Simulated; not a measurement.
**GaP (F-43m): band structure in Python**

Does GaP (F-43m) have a gap, and where are its band edges? A script is to give a band structure; the system is GaP (F-43m).

All numbers are computed with an electronic-structure code through its Python package. Level of theory: DFT PBE, plane waves, PAW.

**The experiment to reproduce.**

From “Stacking defects in GaP nanowires: Electronic structure and optical properties”, 2018, arxiv:1810.01194, for a bulk crystal of GaP at 10 K: band gap 2.34 eV (indirect).

The runs below are set against these values where they give the same quantity.

### Step 1. The system

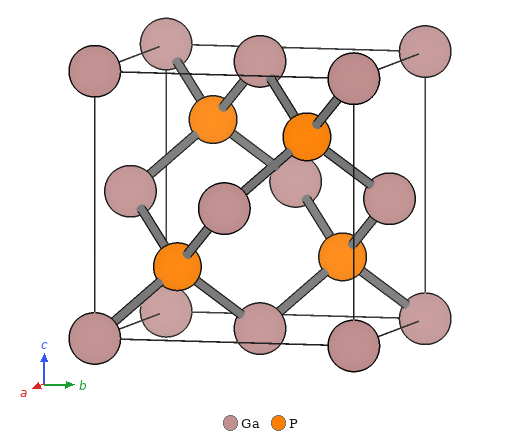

The structure that the script starts from, seen slightly off an axis (gallium pink, phosphorus orange). The cell is the conventional one. Atoms on cell faces are repeated.

No structure file is read: the coordinates are typed or built in the script.

### Step 2. The code

The input, gap.py:

```python
'''Band structure of GaP.'''

import dft as az
import matplotlib.pyplot as plt
import numpy as np

crystal = (
    az.Lattice.of([0.0, 2.72525, 2.72525], [2.72525, 0.0, 2.72525], [2.72525, 2.72525, 0.0])
    .atom('Ga', [0.0, 0.0, 0.0])
    .atom('P', [0.25, 0.25, 0.25])
)

# high-symmetry points in fractions of the reciprocal vectors
path = [
    ('K', (-0.375, 0.0, 0.375)),
    ('G', (0.0, 0.0, 0.0)),
    ('L', (0.0, 0.0, 0.5)),
    ('W', (-0.5, -0.25, 0.25)),
    ('X', (-0.5, -0.5, 0.0)),
]
model = (
    crystal.calculation()
    .kpoints(6, 6, 6)
    .scf(tolerance=1e-08)
    .occupations(az.OccupationsMethod.FIXED)  # whole-number filling, right only where there is a gap
    .functional('PBE')
    .band_structure([point for _, point in path], intervals=6)
    .scf(extra_bands=8)
    .density()
)
out = model.run(threads=1)
r = out.report

for key in ('converged', 'n_iterations', 'n_electrons', 'n_kpoints', 'n_pw', 'n_symmetry_ops', 'free_energy_ev', 'fermi_energy_ev'):
    print(f'{key:18s} {r[key]}')

field = sum(channel.density_e_per_ang3 for channel in out.density().channels[:2])
fig, ax = plt.subplots(figsize=(4, 3.4))
shown = ax.imshow(np.log10(np.clip(field[:, :, 0].T, 1e-3, None)), origin='lower', extent=(0, 1, 0, 1))
fig.colorbar(shown, label='log10 density (e/A^3)')
ax.set(xlabel='fraction of grid vector 1', ylabel='fraction of grid vector 2')
fig.savefig('density_plane.png', dpi=100)
print(f'plane through the origin: {field[:, :, 0].min():.4f} to {field[:, :, 0].max():.4f} e/A^3')

# accept the result only where the loop met its thresholds and nothing is doubted
problems = list(r['published_state_doubts'])
if not r['converged'] or r.get('closed_by') != 'deck_thresholds':
    problems.append('loop closed by ' + str(r.get('closed_by')))
print('accepted' if not problems else f'check before use: {problems}')

bands = out.band_structure()
fermi = bands.fermi_energy_ev
print(f'zero of the bands: {fermi:.3f} eV, the Fermi level found on the SCF mesh')
levels = bands.channels[0].eigenvalues_ev - fermi
filled = round(r['n_electrons']) // 2
valence, conduction = levels[:, filled - 1], levels[:, filled]
print('k (fractions)              top valence  bottom conduction (eV)')
for k, lo, hi in zip(bands.kpoints_frac, valence, conduction):
    print(f'{k[0]:7.3f} {k[1]:7.3f} {k[2]:7.3f} {lo:12.3f} {hi:13.3f}')
print(f'on this path: least direct gap {np.min(conduction - valence):.3f} eV, least gap {conduction.min() - valence.max():.3f} eV')
```

### Step 3. Launch

Command:

```bash
> python gap.py
```

The log of the run:

```text
DeckWarning: basis.ecutwfc = 420 eV, auto-derived from the records' recommended cutoffs: set by Ga (normal level)
converged          True
n_iterations       8
n_electrons        18.0
n_kpoints          16
n_pw               749
n_symmetry_ops     24
free_energy_ev     -4539.534179167815
fermi_energy_ev    7.09227617676257
plane through the origin: 0.0280 to 52.5613 e/A^3
accepted
zero of the bands: 7.092 eV, the Fermi level found on the SCF mesh
k (fractions)              top valence  bottom conduction (eV)
 -0.375   0.000   0.375       -2.256         2.185
 -0.313   0.000   0.313       -1.773         2.683
 -0.250   0.000   0.250       -1.203         3.166
 -0.188   0.000   0.188       -0.664         3.286
 -0.125   0.000   0.125       -0.270         3.019
 -0.062   0.000   0.062       -0.061         2.513
  0.000   0.000   0.000        0.000         1.827
  0.000   0.000   0.083       -0.110         2.317
  0.000   0.000   0.167       -0.371         2.412
  0.000   0.000   0.250       -0.663         2.155
  0.000   0.000   0.333       -0.907         1.897
  0.000   0.000   0.417       -1.065         1.729
  0.000   0.000   0.500       -1.119         1.671
 -0.083  -0.042   0.458       -1.214         2.097
 -0.167  -0.083   0.417       -1.494         2.839
 -0.250  -0.125   0.375       -1.936         3.454
 -0.333  -0.167   0.333       -2.474         3.907
 -0.417  -0.208   0.292       -3.023         4.319
 -0.500  -0.250   0.250       -3.422         4.699
 -0.500  -0.292   0.208       -3.381         4.231
 -0.500  -0.333   0.167       -3.264         3.475
 -0.500  -0.375   0.125       -3.092         2.765
 -0.500  -0.417   0.083       -2.901         2.182
 -0.500  -0.458   0.042       -2.746         1.791
 -0.500  -0.500   0.000       -2.685         1.651
on this path: least direct gap 1.827 eV, least gap 1.651 eV
```

(Warnings from the package without file and line.)

Run time: 1.7 s. Hardware: 1 thread of Intel Xeon 6975P-C (Granite Rapids), shared host; peak memory 0.4 GiB.

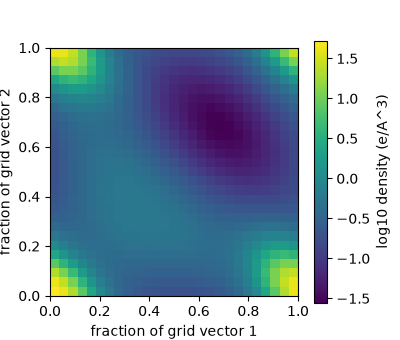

The script's own figure, density_plane.png.

### Step 4. What the engine kept of the run

From the engine's report, whether the script printed it or not:

| item | value |
| --- | --- |
| SCF cycles in all | 8 |
| k-points solved | 16 |
| plane waves | 749 |
| bands | 17 |
| valence electrons | 18 |
| free energy (eV) | -4539.53418 |
| Fermi level (eV) | 7.092 |
| lowest empty less highest filled level on the mesh, by band count (eV) | 1.651 |

### Step 5. The bands that the run computed

The run's results hold a band table, bands.tsv.

bands.tsv at the labelled points (eV, zero at the valence-band top; the bands nearest the gap):

```
point  band 6  band 7  band 8  band 9  band 10  band 11  band 12  band 13
    K   -9.56   -6.55   -3.94   -2.26     2.18     4.80     8.23     8.25
    Γ  -12.49    0.00    0.00    0.00     1.83     3.88     3.88     3.88
    L  -10.43   -6.64   -1.12   -1.12     1.67     4.71     4.71     8.28
    W   -9.43   -6.55   -3.58   -3.42     4.70     4.86     6.10     6.14
    X   -9.53   -6.76   -2.69   -2.69     1.65     1.82    10.57    10.57
```

Highest filled and lowest empty level along the path:

```
distance (1/Å)  highest filled (eV)  lowest empty (eV)
          0.00                -2.26               2.18
          0.82                -0.27               3.02
          1.56                -0.37               2.41
          2.22                -1.12               1.67
          2.76                -2.47               3.91
          3.23                -3.26               3.48
          3.61                -2.69               1.65
```

### Step 6. The same input on the command line

Run from a file, the same calculation prints its log.

The input, input.yaml:

```yaml
crystal:
  lattice:
    - [0.0, 2.72525, 2.72525]
    - [2.72525, 0.0, 2.72525]
    - [2.72525, 2.72525, 0.0]
  atoms:
    - { symbol: Ga, position: [0.0, 0.0, 0.0] }
    - { symbol: P, position: [0.25, 0.25, 0.25] }
kpoints:
  mp_grid: { grid: [6, 6, 6] }
  band_path:
    path:
      - [-0.375, 0.0, 0.375]
      - [0.0, 0.0, 0.0]
      - [0.0, 0.0, 0.5]
      - [-0.5, -0.25, 0.25]
      - [-0.5, -0.5, 0.0]
    npoints: 6
hamiltonian:
  xc: pbe
scf:
  n_extra_bands: 8
  convergence: { dr2_threshold: 1.0e-08 }
  occupations: { method: fixed }
output:
  write_density: true
```

Command:

```bash
> dft run input.yaml --threads 1 --pin off --max-ram 3072MiB --backend cpu --events-out ev --progress --plain --runs-dir out
```

The log of the run, cut to the lines that bear on the results:

```text
Warning: RAYON_NUM_THREADS=1 ignored (pool sized by the plan → 1); use --threads N
scf.n_extra_bands = 8 over 9 filled bands (N_el = 18.0): the run solves 17 bands
[...]
Pseudopotentials: kind: paw
Pseudopotential: Ga, paw, valence charge 13, recommended cutoff 420 eV (normal), Ga.paw
Pseudopotential: P, paw, valence charge 5, recommended cutoff 420 eV (normal), P.paw
Functional definition: PBE
[...]
Crystal: 2 atoms, lattice volume = 40.481 Å³
Basis set: ecut = 420 eV, 749 PW (Γ)
Bands: 17, of which v1, the nominal top of the filled ones, is band 9 counted from 1 (8 counted from 0)
Symmetry: 24 space group operations
Space group: F-43m (ITA 216), of the structure as read, at distance tolerance 3.4e-5 Å
k-points: 16 of 216 (time reversal used)
[...]
SCF iter   1: F=—  HF=-4539.534944 eV  |F-HF|=—  |Δ(HF+E_count)|=         —  Δρ=1.54e-3  dr2=9.27e-4  ethr=1.77e-3  ⟨swp⟩=5.0  Hψ=1292  notcnv=0  defer=91
[...]
SCF iter   8: F=-4539.534179 eV  HF=-4539.534179 eV  |F-HF|=1.21e-9  |Δ(HF+E_count)|=   8.09e-9  Δρ=2.34e-6  dr2=1.03e-9  ethr=5.56e-11  ⟨swp⟩=9.0  Hψ=1668  notcnv=0
[...]
NSCF: frozen V_eff on 25 k-points
SCF converged after 8 iterations
Free energy (F): -4539.534179 eV
[...]
E sigma→0 (E₀):  -4539.534179 eV
Fermi energy:    7.092276 eV
[...]
--- Band table (eV; the first three rows and the last of 16) ---
  k-point 0: bands = ["-7.4461", "-7.4461", "-7.4461", "-7.3466", "-7.3466", "-5.4013", "7.0923", "7.0923", "7.0923", "8.9192", "10.9731", "10.9731", "10.9731", "15.8972", "16.8105", "16.8105", "19.5271"]
[...]
```

It took 0.99 s on 1 thread of Intel Xeon 6975P-C (Granite Rapids), shared host; peak memory 0.32 GiB.

Script and command line differ by 0.000 meV in the energy.

### Step 7. What came out

| quantity | value |
| --- | --- |
| free energy | -4539.5342 eV (-2269.7671 eV/atom) |
| gap on the path | 1.65 eV, indirect |
| valence top / conduction bottom | at Γ / at X |

Along this path the gap is 1.65 eV and indirect, from the valence top at Γ to the conduction bottom at X. Against the measured gap of GaP, 2.34 eV (indirect; 10 K; quoted in “Stacking defects in GaP nanowires: Electronic structure and optical properties”, 2018, arxiv:1810.01194), the calculated 1.65 eV is off by -29.4 %. Semilocal functionals underestimate gaps, which is the main cause of such a shortfall; excitons and temperature, left out, lower measured gaps and so can't explain it. What to keep in mind:
- The zero of the levels is a convention of the potentials, so an absolute Fermi energy is no work function.
- Densities and potentials on the grid are those of the valence electrons, and inside the cores they hang on the potentials used.
- Gaps and levels are Kohn-Sham values on a finite set of k-points, without spin-orbit coupling.
